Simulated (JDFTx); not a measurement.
# Band-structure run, with input and output: HfB

The run: band-structure run of HfB (Fm-3m, 2 atoms in the cell). Method and program: Kohn-Sham DFT of a periodic cell, PBE, DFT+U, PseudoDojo-SR-PBE-0.5-standard, no spin polarisation (JDFTx 1.7.0 (patched build)).

The structure derives from an entry of the Crystallography Open Database.

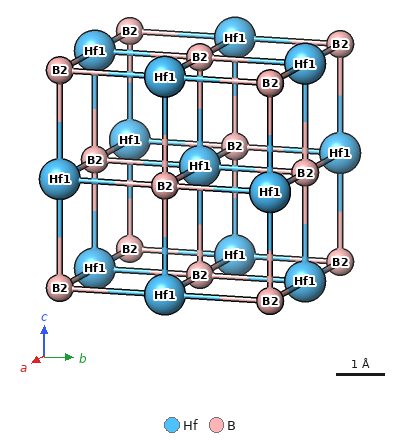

**Figure 1.** The structure as given in the input (ball-and-stick view of the cell 4 times as large as that of the calculation, set on its symmetry axes, seen slightly off an axis; atoms are numbered from 1 in the order of the input). An atom can appear more than once, as a periodic image.

Input
```
lattice \
    0.0000000000     4.3652673479     4.3652673479 \
    4.3652673479     0.0000000000     4.3652673479 \
    4.3652673479     4.3652673479     0.0000000000
coords-type Cartesian
ion Hf     4.3652673479     4.3652673479     4.3652673479 1
ion B      0.0000000000     0.0000000000     0.0000000000 1

ion-species pseudo/Hf.upf
ion-species pseudo/B.upf
elec-cutoff 38 304
elec-ex-corr gga-PBE
elec-smearing Fermi 0.0018374661
elec-n-bands 13
add-U Hf d 0.073499
electronic-minimize nIterations 30 energyDiffThreshold 1e-06
davidson-band-ratio 1.3
forces-output-coords Cartesian
include path.kpoints
symmetries none
fix-electron-density run.$VAR

dump-name bands.$VAR
dump End Ecomponents EigStats BandEigs Kpoints Forces
```

File path.kpoints
```
kpoint +0.0000000000 +0.0000000000 +0.0000000000 0.020000000000
kpoint +0.0714285714 +0.0000000000 +0.0714285714 0.020000000000
kpoint +0.1428571429 +0.0000000000 +0.1428571429 0.020000000000
kpoint +0.2142857143 +0.0000000000 +0.2142857143 0.020000000000
kpoint +0.2857142857 +0.0000000000 +0.2857142857 0.020000000000
kpoint +0.3571428571 +0.0000000000 +0.3571428571 0.020000000000
kpoint +0.4285714286 +0.0000000000 +0.4285714286 0.020000000000
kpoint +0.5000000000 +0.0000000000 +0.5000000000 0.020000000000
kpoint +0.5000000000 +0.0833333333 +0.5833333333 0.020000000000
kpoint +0.5000000000 +0.1666666667 +0.6666666667 0.020000000000
kpoint +0.5000000000 +0.2500000000 +0.7500000000 0.020000000000
kpoint +0.4375000000 +0.3125000000 +0.7500000000 0.020000000000
kpoint +0.3750000000 +0.3750000000 +0.7500000000 0.020000000000
kpoint +0.3281250000 +0.3281250000 +0.6562500000 0.020000000000
kpoint +0.2812500000 +0.2812500000 +0.5625000000 0.020000000000
kpoint +0.2343750000 +0.2343750000 +0.4687500000 0.020000000000
kpoint +0.1875000000 +0.1875000000 +0.3750000000 0.020000000000
kpoint +0.1406250000 +0.1406250000 +0.2812500000 0.020000000000
kpoint +0.0937500000 +0.0937500000 +0.1875000000 0.020000000000
kpoint +0.0468750000 +0.0468750000 +0.0937500000 0.020000000000
kpoint +0.0000000000 +0.0000000000 +0.0000000000 0.020000000000
kpoint +0.0833333333 +0.0833333333 +0.0833333333 0.020000000000
kpoint +0.1666666667 +0.1666666667 +0.1666666667 0.020000000000
kpoint +0.2500000000 +0.2500000000 +0.2500000000 0.020000000000
kpoint +0.3333333333 +0.3333333333 +0.3333333333 0.020000000000
kpoint +0.4166666667 +0.4166666667 +0.4166666667 0.020000000000
kpoint +0.5000000000 +0.5000000000 +0.5000000000 0.020000000000
kpoint +0.5250000000 +0.4500000000 +0.5250000000 0.020000000000
kpoint +0.5500000000 +0.4000000000 +0.5500000000 0.020000000000
kpoint +0.5750000000 +0.3500000000 +0.5750000000 0.020000000000
kpoint +0.6000000000 +0.3000000000 +0.6000000000 0.020000000000
kpoint +0.6250000000 +0.2500000000 +0.6250000000 0.020000000000
kpoint +0.5625000000 +0.2500000000 +0.6875000000 0.020000000000
kpoint +0.5000000000 +0.2500000000 +0.7500000000 0.020000000000
kpoint +0.5000000000 +0.2916666667 +0.7083333333 0.020000000000
kpoint +0.5000000000 +0.3333333333 +0.6666666667 0.020000000000
kpoint +0.5000000000 +0.3750000000 +0.6250000000 0.020000000000
kpoint +0.5000000000 +0.4166666667 +0.5833333333 0.020000000000
kpoint +0.5000000000 +0.4583333333 +0.5416666667 0.020000000000
kpoint +0.5000000000 +0.5000000000 +0.5000000000 0.020000000000
kpoint +0.4791666667 +0.4791666667 +0.5416666667 0.020000000000
kpoint +0.4583333333 +0.4583333333 +0.5833333333 0.020000000000
kpoint +0.4375000000 +0.4375000000 +0.6250000000 0.020000000000
kpoint +0.4166666667 +0.4166666667 +0.6666666667 0.020000000000
kpoint +0.3958333333 +0.3958333333 +0.7083333333 0.020000000000
kpoint +0.3750000000 +0.3750000000 +0.7500000000 0.020000000000
kpoint +0.6250000000 +0.2500000000 +0.6250000000 0.020000000000
kpoint +0.5833333333 +0.1666666667 +0.5833333333 0.020000000000
kpoint +0.5416666667 +0.0833333333 +0.5416666667 0.020000000000
kpoint +0.5000000000 +0.0000000000 +0.5000000000 0.020000000000
```

Command:
```bash
jdftx -c 1 -i bands.in -o bands.out
```

The program's output
```
*************** JDFTx 1.7.0 (patched build) ***************

Input parsed successfully to the following command list (including defaults):
[... the input with its defaults ...]

---------- Initializing the Grid ----------
R =
[            0      4.36527      4.36527  ]
[      4.36527            0      4.36527  ]
[      4.36527      4.36527            0  ]
unit cell volume = 166.365
G =
[  -0.719679   0.719679   0.719679  ]
[   0.719679  -0.719679   0.719679  ]
[   0.719679   0.719679  -0.719679  ]
Minimum fftbox size, Smin = [  52  52  52  ]
Chosen fftbox size, S = [  54  54  54  ]

---------- Initializing tighter grid for wavefunction operations ----------
R =
[            0      4.36527      4.36527  ]
[      4.36527            0      4.36527  ]
[      4.36527      4.36527            0  ]
unit cell volume = 166.365
G =
[  -0.719679   0.719679   0.719679  ]
[   0.719679  -0.719679   0.719679  ]
[   0.719679   0.719679  -0.719679  ]
Minimum fftbox size, Smin = [  36  36  36  ]
Chosen fftbox size, S = [  36  36  36  ]

---------- Exchange Correlation functional ----------
Initalized PBE GGA exchange.
Initalized PBE GGA correlation.

---------- Setting up pseudopotentials ----------
Width of ionic core gaussian charges (only for fluid interactions / plotting) set to 0

Reading pseudopotential file 'pseudo/Hf.upf':
  'Hf' pseudopotential, 'PBE' functional
  Generated using ONCVPSP code by D. R. Hamann
  12 valence electrons, 4 orbitals, 8 projectors, 1001 radial grid points, with lMax = 3
    5S    l: 0   occupation:  2.0   eigenvalue: -2.462799
    5P    l: 1   occupation:  6.0   eigenvalue: -1.307320
    5D    l: 2   occupation:  2.0   eigenvalue: -0.098817
    6S    l: 0   occupation:  2.0   eigenvalue: -0.187732
  Core radius for overlap checks: 2.38 bohrs.

Reading pseudopotential file 'pseudo/B.upf':
  'B' pseudopotential, 'PBE' functional
  Generated using ONCVPSP code by D. R. Hamann
  3 valence electrons, 2 orbitals, 4 projectors, 1001 radial grid points, with lMax = 1
    2S    l: 0   occupation:  2.0   eigenvalue: -0.347027
    2P    l: 1   occupation:  1.0   eigenvalue: -0.132548
  Core radius for overlap checks: 1.18 bohrs.

Initialized 2 species with 2 total atoms.

Folded 50 k-points by 1x1x1 to 50 k-points.

---------- Setting up k-points, bands, fillings ----------
No reducable k-points.
Computing the number of bands and number of electrons
Calculating initial fillings.
nElectrons:  15.000000   nBands: 13   nStates: 50

----- Setting up reduced wavefunction bases (one per k-point) -----
average nbasis = 1857.820 , ideal nbasis = 1861.367

---------- Setting up ewald sum ----------
Optimum gaussian width for ewald sums = 1.982629 bohr.
Real space sum over 1331 unit cells with max indices [  5  5  5  ]
Reciprocal space sum over 2197 terms with max indices [  6  6  6  ]

---------- Allocating electronic variables ----------
Reading n from file 'run.n' ... done
Reading rhoAtom from file 'run.rhoAtom' ... done
Initializing wave functions:  linear combination of atomic orbitals

----------- Band structure minimization -------------
Minimization will be done independently for each quantum number.

---- Minimization of quantum number:     0  [ +0.0000000 +0.0000000 +0.0000000 ]  0.040000000 ----
BandDavidson: Iter:   0  Eband: +0.100622020407318
BandDavidson: Iter:   1  Eband: +0.096800070987485  dEband: -3.821949e-03
BandDavidson: Iter:   2  Eband: +0.096469804442813  dEband: -3.302665e-04
BandDavidson: Iter:   3  Eband: +0.096415967114815  dEband: -5.383733e-05
[... 663 lines of inner loops ...]
BandDavidson: Iter:   6  Eband: +0.108832308212684  dEband: -1.073360e-06
BandDavidson: Iter:   7  Eband: +0.108831876238079  dEband: -4.319746e-07
BandDavidson: Converged (dEband<1.000000e-06)
	FillingsUpdate:  mu: +0.584571931  nElectrons: 15.000000
WARNING: these k-points are no uniform mesh, so that mu and the fillings of partly filled bands are only those of these points: take mu from the calculation that made the density or potential.

Dumping 'bands.eigStats' ...
	eMin: -1.647737 at state 0 ( [ +0.000000 +0.000000 +0.000000 ] spin 0 )
	HOMO: +0.581378 at state 47 ( [ -0.416667 +0.166667 -0.416667 ] spin 0 )
	mu  : +0.584572
	LUMO: +0.586844 at state 8 ( [ +0.500000 +0.083333 -0.416667 ] spin 0 )
	eMax: +1.060249 at state 26 ( [ +0.500000 +0.500000 +0.500000 ] spin 0 )
	HOMO-LUMO gap: +0.005467
	Optical gap  : +0.035993 at state 3 ( [ +0.214286 +0.000000 +0.214286 ] spin 0 )
Done!
```

Summary

- outcome: converged
- space group (tolerance 0.01 Å): Fm-3m (225)
- electrons treated: 15
- gap on the band path: 0.00 eV
- hardware: 1 thread of Intel Xeon (Granite Rapids), 32 GiB of memory available, shared host
- wall time: 9 s
- peak memory: 0.1 GiB

Spin–orbit coupling is left out, which matters for Hf.
